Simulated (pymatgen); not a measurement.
# Which form of NaAlS₂O₈?

NaAlS₂O₈ is shown here in two structures: monoclinic C2/m with a = 7.944 Å, b = 5.066 Å, c = 7.309 Å and β = 93.0°, and orthorhombic Pnma with a = 13.994 Å, b = 5.035 Å and c = 8.186 Å; both cells were computed by DFT. Both X-ray powder patterns were calculated from the crystal structure from 0° to 35° for Co Kα radiation (1.7903 Å) (kinematic theory, neutral, spherical atoms, the atoms at rest). Lines under 0.5 % of the strongest are left out.

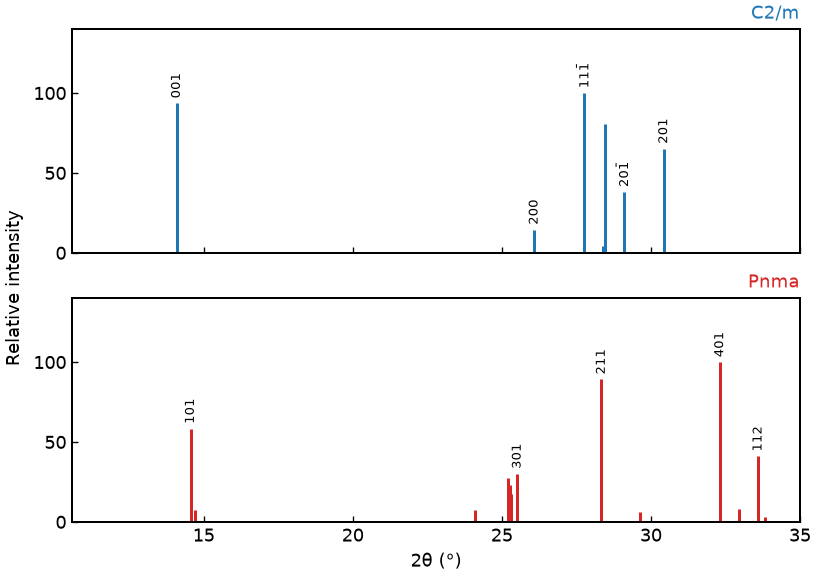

A line at 30.43° (65 %) points to C2/m: Pnma has none within 0.6° of it. A line at 32.31° (100 %) points to Pnma: C2/m has none within 0.6° of it. The C2/m form takes 12.2 Å³ an atom, the Pnma form 12.0 Å³. The simulation doesn't tell which of the two is stable.

Run times and hardware (pymatgen, X-ray powder pattern, NaAlS2O8): 2 runs, 1.2 s each, on 1 thread of Arm Neoverse V2, shared host.
